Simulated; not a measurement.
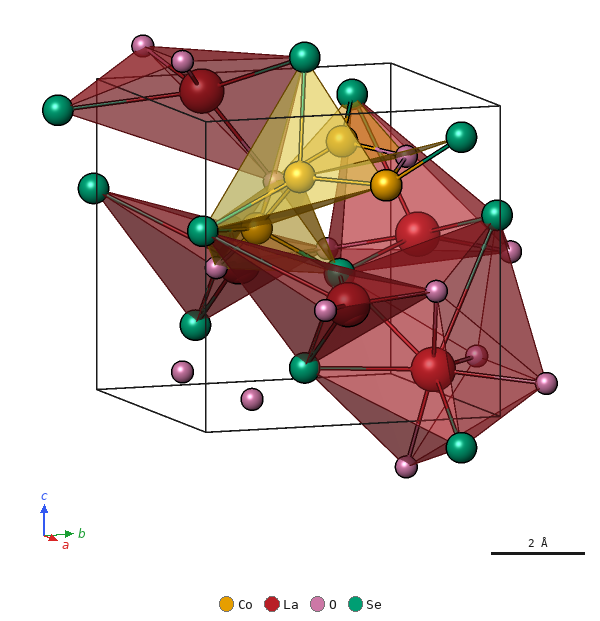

*The input geometry (polyhedral view of the cell of the calculation, seen slightly off an axis; polyhedra are completed across the faces of the cell). An atom can appear more than once, as a periodic image.*

**Molecular dynamics, with input and output: La$_{2}$Co$_{2}$Se$_{2}$O$_{3}$ (part 1 of 6)**

La$_{2}$Co$_{2}$Se$_{2}$O$_{3}$ (disordered cell, 18 atoms in the cell), computed with DFT PBEsol, scalar-relativistic, plane waves, PAW, spin-polarised.

The structure derives from an entry of the Crystallography Open Database. It belongs to a series of runs on one base structure; here: quench, thermostat set-point from 3794 to 300 K. Figures and captions count atoms from 1; the log counts them from 0 in places.

Log:
```
Warning: md: disabling space-group detection — thermal motion breaks the input geometry's symmetry, so no spatial operation reduces the k-mesh or symmetrises the density; time reversal is kept, so that k and −k are solved as one point where they differ and the mesh holds both, and exact exchange and, on two spinor components, a DFT+U term hold to it where the run has them: on two components no moment then forms, and a state that bears one, which a typed moment (crystal.atoms[].spin; refused beside efield: under a hybrid functional) reaches, can lie lower, under hf by electronvolts; crystal.symmetry.detect: false (a key that needs symmetry detection or time reversal refuses this as the deck is read) with time_reversal: false beside it drops time reversal too
Warning: scf.convergence.dr2_threshold = 1e-6 eV is looser than this run's default, which is 1e-7 eV or tighter. The error in the forces grows as the threshold's square root, so leave the key out unless less accurate forces are enough
Warning: output.stress: scf.convergence.dr2_threshold = 1e-6 eV is looser than the 1.8e-9 eV advised for a printed stress (1e-10 eV for each atom of the cell: 18). What an SCF threshold leaves in a stress goes as its square root, and in the free energy as the threshold itself, and one threshold admits the most on a small cell: of the crystals measured, under no hybrid functional and no lock of the moments, on runs that ended without the residual-converged pass, on stresses that held no estimate of that error, the worst erred by over 100 MPa in a component at 1e-7 eV an atom and by under 5 at 1e-10. Set scf.convergence.dr2_threshold to 1.8e-9 eV or tighter. The threshold is an SCF's pass mark: one that does not reach it within its budget of iterations ends unconverged, or closes short of it on a stop that the run arms, and scf.convergence.dr2_threshold's page says what that costs each kind of run
La: projections on atomic orbitals take those of the free atom [Kr 4d10] 4f0 5s2 5p6 5d1 6s2, of charge +0.00 (hamiltonian.pseudopotentials.projection_atoms); the dataset's partial waves leave at most 1.9e-5 of an orbital's norm unspanned inside its sphere
Engine: dft, aarch64-unknown-linux-gnu
Pseudopotentials: kind: paw
Pseudopotential: Co, paw, valence charge 17, recommended cutoff 420 eV (normal), Co.paw
Pseudopotential: La, paw, valence charge 11, recommended cutoff 420 eV (normal), La.paw
Pseudopotential: O, paw, valence charge 6, recommended cutoff 420 eV (normal), O.paw
Pseudopotential: Se, paw, valence charge 16, recommended cutoff 420 eV (normal), Se.paw
Functional definition: PBEsol
  exchange = pbesol_x
  correlation = pbesol_c
Crystal: 18 atoms, lattice volume = 312.140 Å³
Basis set: ecut = 420 eV, 6043 PW (Γ), exchange–correlation on 96×96×96 points (8 copies of the dense FFT grid, shifted against one another)
Bands: 135, of which v1, the nominal top of the filled ones, is band 106 counted from 1 (105 counted from 0)
Symmetry: 1 space group operations
k-points: 1
Non-local potential: Co, projectors of the file, l = 0: 3, l = 1: 2, l = 2: 3, l = 3: 1
Non-local potential: La, projectors of the file, l = 0: 3, l = 1: 2, l = 2: 2, l = 3: 3
Non-local potential: O, projectors of the file, l = 0: 2, l = 1: 2, l = 2: 1
Non-local potential: Se, projectors of the file, l = 0: 2, l = 1: 2, l = 2: 3, l = 3: 1
PAW form: soft (Blöchl's): semilocal exchange-correlation on the pseudo side does not see the compensation charge
PAW frozen core: Co, regenerated for the run's functional, and the local potential with it (the file was generated under x = pbe(κ = 0.804, μ = 0.2195149727645171), c = pbe(β = 0.06672455060314922))
PAW frozen core: La, regenerated for the run's functional, and the local potential with it (the file was generated under x = pbe(κ = 0.804, μ = 0.2195149727645171), c = pbe(β = 0.06672455060314922))
PAW frozen core: O, regenerated for the run's functional, and the local potential with it (the file was generated under x = pbe(κ = 0.804, μ = 0.2195149727645171), c = pbe(β = 0.06672455060314922))
PAW frozen core: Se, regenerated for the run's functional, and the local potential with it (the file was generated under x = pbe(κ = 0.804, μ = 0.2195149727645171), c = pbe(β = 0.06672455060314922))
PAW one-centre angular grid: Co, 590 points (default); XC on 64 Gauss nodes
PAW one-centre angular grid: La, 590 points (default); XC on 64 Gauss nodes
PAW one-centre angular grid: O, 110 points (default); XC on 64 Gauss nodes
PAW one-centre angular grid: Se, 590 points (default); XC on 64 Gauss nodes
Initial density: superposition of atomic densities (chi_scale 0.1, normalization cell, long waves kept (reshape's long-wave potential 0.08 eV rms))
Starting moments: Σ|m| = 11.362 μB on 14 of 18 sites
Initial wavefunctions: pseudopotential atomic-orbital guess
Functional: x = pbesol(κ = 0.804, μ = 0.12345679012345678), c = pbesol(β = 0.046)
SCF iter   1: F=—  HF=-70114.097866 eV  |F-HF|=—  |Δ(HF+E_count)|=         —  Δρ=2.35e-1 (↑8.80e-2 ↓2.35e-1)  dr2=3.45e2  dr2_m=2.95e1  M=1.506 μB ∫|m|=2.503 μB  β_m=0.30  ethr=3.10e-3  ⟨swp⟩=5.0  Hψ=1058  notcnv=0
preconditioner: auto → Kerker (q_TF=auto, 2.558 Å⁻¹)  [metal: Δε(μ)=0.089 eV  Ē_g=9.087 eV  σ=0.100 eV  W_gap=0.47  n_scr=80 (ndim 8)  ℏωp=24.1 eV  f_vac=0.002  D(μ)=10.38/eV (n_scr^D=80)]
spin=Collinear: Kerker preconditioning applied to the charge; magnetization (m = ρ↑ − ρ↓) channel mixes plain (no charge-response kernel on spin).
SCF iter   2: F=—  HF=-70094.837439 eV  |F-HF|=—  |Δ(HF+E_count)|=    1.93e1  Δρ=1.16e-1 (↑1.16e-1 ↓1.10e-1)  dr2=1.05e2  dr2_m=1.98e0  M=6.050 μB ∫|m|=6.920 μB  β_m=0.30  ethr=3.10e-3  ⟨swp⟩=5.5  Hψ=676  notcnv=0  defer=37
preconditioner: auto → Resta (q_TF=auto, 2.558 Å⁻¹)  ε∞=7.8  [insulator: Δε(μ)=0.158 eV  Ē_g=9.294 eV  σ=0.100 eV  W_gap=0.74  n_scr=80 (ndim 8)  ℏωp=24.1 eV  f_vac=0.001  D(μ)=7.28/eV (n_scr^D=32)  ε∞_Penn≈7.8]
spin=Collinear: Resta preconditioning applied to the charge; magnetization (m = ρ↑ − ρ↓) channel mixes plain (no charge-response kernel on spin).
SCF iter   3: F=—  HF=-70087.823450 eV  |F-HF|=—  |Δ(HF+E_count)|=    7.01e0  Δρ=9.47e-2 (↑4.20e-2 ↓9.47e-2)  dr2=5.77e1  dr2_m=4.78e0  M=3.973 μB ∫|m|=5.007 μB  β_m=0.30  ethr=3.10e-3  ⟨swp⟩=4.0  Hψ=601  notcnv=0  defer=42
SCF iter   4: F=—  HF=-70086.282339 eV  |F-HF|=—  |Δ(HF+E_count)|=    1.54e0  Δρ=1.21e-1 (↑3.66e-2 ↓1.21e-1)  dr2=7.17e1  dr2_m=6.83e0  M=4.542 μB ∫|m|=5.125 μB  β_m=0.30  ethr=3.10e-3  ⟨swp⟩=3.5  Hψ=546  notcnv=0  defer=43
SCF iter   5: F=—  HF=-70083.998957 eV  |F-HF|=—  |Δ(HF+E_count)|=    2.28e0  Δρ=6.25e-2 (↑3.91e-2 ↓6.25e-2)  dr2=2.57e1  dr2_m=1.70e0  M=4.402 μB ∫|m|=5.241 μB  β_m=0.30  ethr=3.10e-3  ⟨swp⟩=3.5  Hψ=467  notcnv=0  defer=43
SCF iter   6: F=—  HF=-70083.334496 eV  |F-HF|=—  |Δ(HF+E_count)|=   6.64e-1  Δρ=5.86e-2 (↑2.55e-2 ↓5.86e-2)  dr2=1.86e1  dr2_m=1.55e0  M=5.590 μB ∫|m|=6.137 μB  β_m=0.30  ethr=3.10e-3  ⟨swp⟩=3.0  Hψ=414  notcnv=0  defer=43
SCF iter   7: F=—  HF=-70083.140592 eV  |F-HF|=—  |Δ(HF+E_count)|=   1.94e-1  Δρ=4.66e-2 (↑1.54e-2 ↓4.66e-2)  dr2=9.29e0  dr2_m=1.25e0  M=5.102 μB ∫|m|=5.744 μB  β_m=0.30  ethr=3.10e-3  ⟨swp⟩=3.0  Hψ=310  notcnv=0  defer=43
SCF iter   8: F=—  HF=-70082.987102 eV  |F-HF|=—  |Δ(HF+E_count)|=   1.53e-1  Δρ=2.15e-2 (↑2.04e-2 ↓2.15e-2)  dr2=3.98e0  dr2_m=2.40e-1  M=4.371 μB ∫|m|=5.206 μB  β_m=0.30  ethr=3.10e-3  ⟨swp⟩=2.0  Hψ=323  notcnv=0  defer=43
SCF iter   9: F=—  HF=-70082.938830 eV  |F-HF|=—  |Δ(HF+E_count)|=   4.83e-2  Δρ=2.63e-2 (↑7.72e-3 ↓2.63e-2)  dr2=2.55e0  dr2_m=5.03e-1  M=5.009 μB ∫|m|=5.645 μB  β_m=0.30  ethr=1.88e-3  ⟨swp⟩=2.5  Hψ=255  notcnv=0  defer=43
SCF iter  10: F=—  HF=-70082.910849 eV  |F-HF|=—  |Δ(HF+E_count)|=   2.80e-2  Δρ=2.03e-2 (↑6.15e-3 ↓2.03e-2)  dr2=1.25e0  dr2_m=3.77e-1  M=4.932 μB ∫|m|=5.600 μB  β_m=0.30  ethr=1.20e-3  ⟨swp⟩=2.0  Hψ=240  notcnv=0  defer=43
SCF iter  11: F=—  HF=-70082.904095 eV  |F-HF|=—  |Δ(HF+E_count)|=   6.75e-3  Δρ=9.10e-3 (↑9.10e-3 ↓9.07e-3)  dr2=5.23e-1  dr2_m=1.12e-1  M=4.432 μB ∫|m|=5.205 μB  β_m=0.30  ethr=5.92e-4  ⟨swp⟩=2.0  Hψ=324  notcnv=0  defer=43
Mixer restart at iter 11: flushing history
spin-set hold released at iteration 11 (site moments contracting): the magnetisation degrees of freedom join the quasi-Newton model from the next iteration; the mixer history was flushed
SCF iter  12: F=—  HF=-70083.074955 eV  |F-HF|=—  |Δ(HF+E_count)|=   1.71e-1  Δρ=3.55e-2 (↑7.49e-3 ↓3.55e-2)  dr2=5.65e0  dr2_m=5.95e-1  M=4.899 μB ∫|m|=5.549 μB  β_m=0.11  ethr=2.47e-4  ⟨swp⟩=2.5  Hψ=454  notcnv=0  defer=43  recentre
SCF iter  13: F=—  HF=-70082.905852 eV  |F-HF|=—  |Δ(HF+E_count)|=   1.69e-1  Δρ=8.77e-3 (↑8.77e-3 ↓6.95e-3)  dr2=3.53e-1  dr2_m=9.60e-2  M=4.441 μB ∫|m|=5.210 μB  β_m=0.04  ethr=2.47e-4  ⟨swp⟩=2.5  Hψ=338  notcnv=0  defer=43
SCF iter  14: F=—  HF=-70082.907217 eV  |F-HF|=—  |Δ(HF+E_count)|=   1.36e-3  Δρ=8.09e-3 (↑5.66e-3 ↓8.09e-3)  dr2=4.07e-2  dr2_m=1.28e-1  M=4.463 μB ∫|m|=5.219 μB  β_m=0.04  ethr=1.66e-4  ⟨swp⟩=1.0  Hψ=270  notcnv=0  defer=43
SCF iter  15: F=—  HF=-70082.915436 eV  |F-HF|=—  |Δ(HF+E_count)|=   8.22e-3  Δρ=6.13e-3 (↑6.13e-3 ↓5.77e-3)  dr2=8.55e-3  dr2_m=9.86e-2  M=4.450 μB ∫|m|=5.207 μB  β_m=0.46  ethr=1.92e-5  ⟨swp⟩=2.0  Hψ=339  notcnv=0  defer=43
SCF iter  16: F=—  HF=-70082.958023 eV  |F-HF|=—  |Δ(HF+E_count)|=   4.26e-2  Δρ=1.32e-2 (↑4.30e-3 ↓1.32e-2)  dr2=5.48e-1  dr2_m=1.46e-1  M=4.233 μB ∫|m|=5.011 μB  β_m=0.13  ethr=4.03e-6  ⟨swp⟩=2.5  Hψ=450  notcnv=0  defer=43  recentre
SCF iter  17: F=—  HF=-70082.941079 eV  |F-HF|=—  |Δ(HF+E_count)|=   1.69e-2  Δρ=8.71e-3 (↑4.95e-3 ↓8.71e-3)  dr2=1.86e-1  dr2_m=9.93e-2  M=4.322 μB ∫|m|=5.094 μB  β_m=0.23  ethr=4.03e-6  ⟨swp⟩=2.0  Hψ=452  notcnv=0  defer=43
SCF iter  18: F=—  HF=-70083.012195 eV  |F-HF|=—  |Δ(HF+E_count)|=   7.11e-2  Δρ=1.24e-2 (↑1.01e-2 ↓1.24e-2)  dr2=1.24e0  dr2_m=5.68e-2  M=4.009 μB ∫|m|=4.820 μB  β_m=0.08  ethr=4.03e-6  ⟨swp⟩=3.0  Hψ=536  notcnv=0  defer=43  recentre
SCF iter  19: F=—  HF=-70082.972261 eV  |F-HF|=—  |Δ(HF+E_count)|=   3.99e-2  Δρ=4.55e-3 (↑3.36e-3 ↓4.55e-3)  dr2=6.14e-2  dr2_m=2.75e-2  M=4.022 μB ∫|m|=4.819 μB  β_m=0.21  ethr=4.03e-6  ⟨swp⟩=2.5  Hψ=514  notcnv=0  defer=43
SCF iter  20: F=—  HF=-70082.976636 eV  |F-HF|=—  |Δ(HF+E_count)|=   4.37e-3  Δρ=4.21e-3 (↑2.16e-3 ↓4.21e-3)  dr2=3.75e-2  dr2_m=1.76e-2  M=3.893 μB ∫|m|=4.690 μB  β_m=0.41  ethr=4.03e-6  ⟨swp⟩=2.0  Hψ=489  notcnv=0  defer=43
SCF iter  21: F=—  HF=-70082.978194 eV  |F-HF|=—  |Δ(HF+E_count)|=   1.56e-3  Δρ=3.46e-3 (↑2.62e-3 ↓3.46e-3)  dr2=5.51e-2  dr2_m=1.37e-2  M=3.869 μB ∫|m|=4.678 μB  β_m=0.71  ethr=4.03e-6  ⟨swp⟩=2.0  Hψ=439  notcnv=0  defer=43
SCF iter  22: F=—  HF=-70082.985236 eV  |F-HF|=—  |Δ(HF+E_count)|=   7.04e-3  Δρ=4.08e-3 (↑1.84e-3 ↓4.08e-3)  dr2=7.26e-2  dr2_m=1.16e-2  M=3.843 μB ∫|m|=4.725 μB  β_m=0.81  ethr=4.03e-6  ⟨swp⟩=2.0  Hψ=428  notcnv=0  defer=43
SCF iter  23: F=—  HF=-70082.987743 eV  |F-HF|=—  |Δ(HF+E_count)|=   2.51e-3  Δρ=4.40e-3 (↑2.09e-3 ↓4.40e-3)  dr2=1.04e-1  dr2_m=7.25e-3  M=3.845 μB ∫|m|=4.742 μB  β_m=0.79  ethr=4.03e-6  ⟨swp⟩=3.0  Hψ=444  notcnv=0  defer=43
SCF iter  24: F=—  HF=-70082.984977 eV  |F-HF|=—  |Δ(HF+E_count)|=   2.77e-3  Δρ=2.18e-3 (↑1.64e-3 ↓2.18e-3)  dr2=2.05e-2  dr2_m=4.97e-3  M=3.877 μB ∫|m|=4.782 μB  β_m=0.20  ethr=4.03e-6  ⟨swp⟩=2.0  Hψ=480  notcnv=0  defer=43
SCF iter  25: F=—  HF=-70082.985151 eV  |F-HF|=—  |Δ(HF+E_count)|=   1.74e-4  Δρ=1.46e-3 (↑1.46e-3 ↓1.23e-3)  dr2=5.54e-3  dr2_m=3.55e-3  M=3.844 μB ∫|m|=4.792 μB  β_m=0.44  ethr=4.03e-6  ⟨swp⟩=2.0  Hψ=394  notcnv=0  defer=43
SCF iter  26: F=—  HF=-70082.987396 eV  |F-HF|=—  |Δ(HF+E_count)|=   2.25e-3  Δρ=1.89e-3 (↑9.09e-4 ↓1.89e-3)  dr2=1.65e-2  dr2_m=2.12e-3  M=3.802 μB ∫|m|=4.911 μB  β_m=0.63  ethr=2.61e-6  ⟨swp⟩=2.0  Hψ=437  notcnv=0  defer=43
SCF iter  27: F=—  HF=-70082.989106 eV  |F-HF|=—  |Δ(HF+E_count)|=   1.71e-3  Δρ=2.64e-3 (↑2.43e-3 ↓2.64e-3)  dr2=6.26e-2  dr2_m=3.07e-3  M=3.725 μB ∫|m|=4.993 μB  β_m=0.53  ethr=2.61e-6  ⟨swp⟩=2.0  Hψ=442  notcnv=0  defer=43  recentre
SCF iter  28: F=—  HF=-70082.988679 eV  |F-HF|=—  |Δ(HF+E_count)|=   4.27e-4  Δρ=3.31e-3 (↑7.22e-4 ↓3.31e-3)  dr2=4.35e-2  dr2_m=6.00e-3  M=3.797 μB ∫|m|=5.035 μB  β_m=0.46  ethr=2.61e-6  ⟨swp⟩=2.0  Hψ=437  notcnv=0  defer=43
SCF iter  29: F=—  HF=-70082.987749 eV  |F-HF|=—  |Δ(HF+E_count)|=   9.30e-4  Δρ=1.28e-3 (↑1.11e-3 ↓1.28e-3)  dr2=1.32e-2  dr2_m=8.72e-4  M=3.738 μB ∫|m|=5.007 μB  β_m=0.41  ethr=2.61e-6  ⟨swp⟩=2.0  Hψ=437  notcnv=0  defer=43
SCF iter  30: F=—  HF=-70082.987463 eV  |F-HF|=—  |Δ(HF+E_count)|=   2.86e-4  Δρ=7.17e-4 (↑3.14e-4 ↓7.17e-4)  dr2=1.71e-3  dr2_m=4.60e-4  M=3.762 μB ∫|m|=5.015 μB  β_m=0.55  ethr=2.61e-6  ⟨swp⟩=2.0  Hψ=252  notcnv=0  defer=43
SCF iter  31: F=—  HF=-70082.987676 eV  |F-HF|=—  |Δ(HF+E_count)|=   2.14e-4  Δρ=2.62e-4 (↑2.62e-4 ↓2.60e-4)  dr2=3.85e-4  dr2_m=1.02e-4  M=3.769 μB ∫|m|=5.028 μB  β_m=0.56  ethr=8.07e-7  ⟨swp⟩=2.0  Hψ=438  notcnv=0  defer=43
SCF iter  32: F=—  HF=-70082.987803 eV  |F-HF|=—  |Δ(HF+E_count)|=   1.27e-4  Δρ=3.51e-4 (↑2.35e-4 ↓3.51e-4)  dr2=7.94e-4  dr2_m=7.29e-5  M=3.774 μB ∫|m|=5.033 μB  β_m=0.56  ethr=1.82e-7  ⟨swp⟩=2.0  Hψ=440  notcnv=0  defer=43
SCF iter  33: F=—  HF=-70082.987800 eV  |F-HF|=—  |Δ(HF+E_count)|=   3.60e-6  Δρ=5.21e-4 (↑2.13e-4 ↓5.21e-4)  dr2=1.31e-3  dr2_m=1.08e-4  M=3.781 μB ∫|m|=5.042 μB  β_m=0.43  ethr=1.82e-7  ⟨swp⟩=2.0  Hψ=314  notcnv=0  defer=43
SCF iter  34: F=—  HF=-70082.987761 eV  |F-HF|=—  |Δ(HF+E_count)|=   3.87e-5  Δρ=2.01e-4 (↑8.38e-5 ↓2.01e-4)  dr2=1.66e-4  dr2_m=2.88e-5  M=3.777 μB ∫|m|=5.040 μB  β_m=0.51  ethr=1.82e-7  ⟨swp⟩=2.0  Hψ=257  notcnv=0  defer=43
SCF iter  35: F=—  HF=-70082.987764 eV  |F-HF|=—  |Δ(HF+E_count)|=   3.46e-6  Δρ=1.53e-4 (↑9.86e-5 ↓1.53e-4)  dr2=1.33e-4  dr2_m=1.44e-5  M=3.777 μB ∫|m|=5.045 μB  β_m=0.50  ethr=7.82e-8  ⟨swp⟩=1.5  Hψ=280  notcnv=0  defer=43
SCF iter  36: F=—  HF=-70082.987764 eV  |F-HF|=—  |Δ(HF+E_count)|=   3.42e-7  Δρ=8.61e-5 (↑7.10e-5 ↓8.61e-5)  dr2=6.82e-5  dr2_m=1.44e-6  M=3.777 μB ∫|m|=5.047 μB  β_m=0.37  ethr=6.28e-8  ⟨swp⟩=2.0  Hψ=237  notcnv=0  defer=43
SCF iter  37: F=—  HF=-70082.987775 eV  |F-HF|=—  |Δ(HF+E_count)|=   1.05e-5  Δρ=2.38e-4 (↑1.61e-4 ↓2.38e-4)  dr2=3.90e-4  dr2_m=2.05e-5  M=3.779 μB ∫|m|=5.050 μB  β_m=0.37  ethr=3.22e-8  ⟨swp⟩=2.0  Hψ=377  notcnv=0  defer=43
SCF iter  38: F=-70082.987762 eV  HF=-70082.987762 eV  |F-HF|=1.49e-7  |Δ(HF+E_count)|=   1.29e-5  Δρ=1.07e-5 (↑9.37e-6 ↓1.07e-5)  dr2=4.39e-7  dr2_m=1.46e-7  M=3.778 μB ∫|m|=5.049 μB  ethr=4.72e-10  ⟨swp⟩=14.5  Hψ=1607  notcnv=0
SCF 1 converged in 38 iterations: F = -70082.987762 eV  dr2 = 4.39e-7
  greatest PAW one-centre occupation: 1.003 electrons in one spin orbital (limit 2), on the Co atom at site 0 (counted from 0), in its partial waves of l = 1
md step     0: t =     0.00 fs  T =  3583.2 K (target 3794.0 K)  F+E_penalty+E_count = -70082.98776156 eV  E_kin = 8.337011 eV  P_inst = 12.4093 GPa  (38 SCF iters)
Initial density: handed on by an earlier stage of this run
Starting moments: Σ|m| = 11.362 μB on 14 of 18 sites; this step starts from the density that it was given
Initial wavefunctions: those handed on with the density
iter 1 solved again at ethr=1.46e-4 eV; its pass at ethr=3.10e-3 eV (dr2=3.10e-1 eV) is discarded
```

Time and hardware: the PBEsol dynamics run behind this (18 atoms in its input) needed 9.4 min on 8 threads of Arm Neoverse V2, with a peak memory of 0.73 GiB. The command was `dft run input.yaml --threads 8 --pin off --max-ram 14336MiB --backend cpu --events-out ev --progress --plain --runs-dir out`. The host was shared, and the program was a development build.
